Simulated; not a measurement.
# Valence spectra of CdF₂ from ultraviolet to X-rays

CdF₂ (space group Fm3̄m, No. 225), with a = 5.388 Å. Calculated with the PBEsol functional (a plane-wave cutoff of 420 eV and 8 × 8 × 8 k-points); the density of states was taken on 14 × 14 × 14 k-points. Each shell's density of states is weighted with its atomic cross section and its angular factor (unpolarised light, analyser at 60°) and broadened (Gaussian of 0.6 eV, Lorentzian of 0.2 eV).

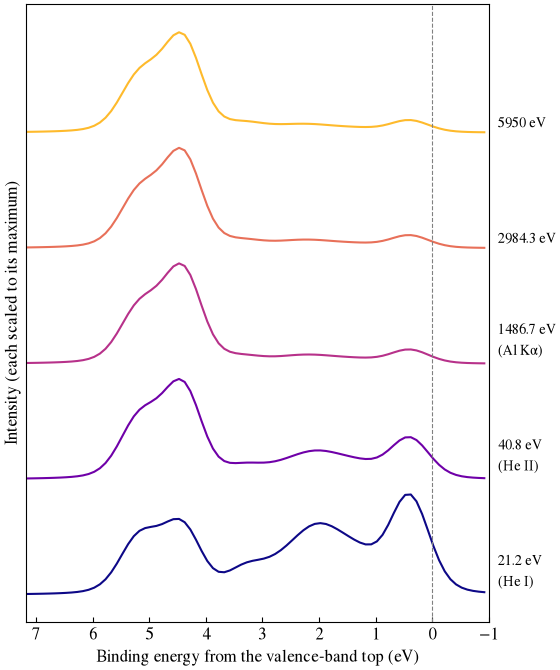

Shares of the plotted intensity:

| photon energy | Cd 4d (%) | F 2p (%) |
| --- | --- | --- |
| 21.2 eV (He I) | 29 | 71 |
| 40.8 eV (He II) | 65 | 35 |
| 1486.7 eV (Al Kα) | 94 | 5 |
| 2984.3 eV | 95 | 3 |
| 5950 eV | 94 | 2 |

The strongest peak in the plot lies at 0.4 eV for 21.2 eV photons and at 4.5 eV for 40.8 eV photons. Cd 4d gives 29 % of the plotted intensity at 21.2 eV and 94 % at 5950 eV. Another strong line lies outside the plot: F 2s at 20.1 eV (with 5950 eV photons).

The levels are Kohn–Sham ones, so measured peaks can lie elsewhere, and satellites and background are missing. PBEsol puts filled localised shells such as Cd 4d too high; measured ones lie deeper as a rule.

Run time: 4 s on 2 threads of Arm Neoverse V1, shared host (SCF, bands and DOS, PBEsol, CdF2, 3 atoms, k-mesh 8×8×8, cutoff 420 eV, dense mesh 14×14×14).
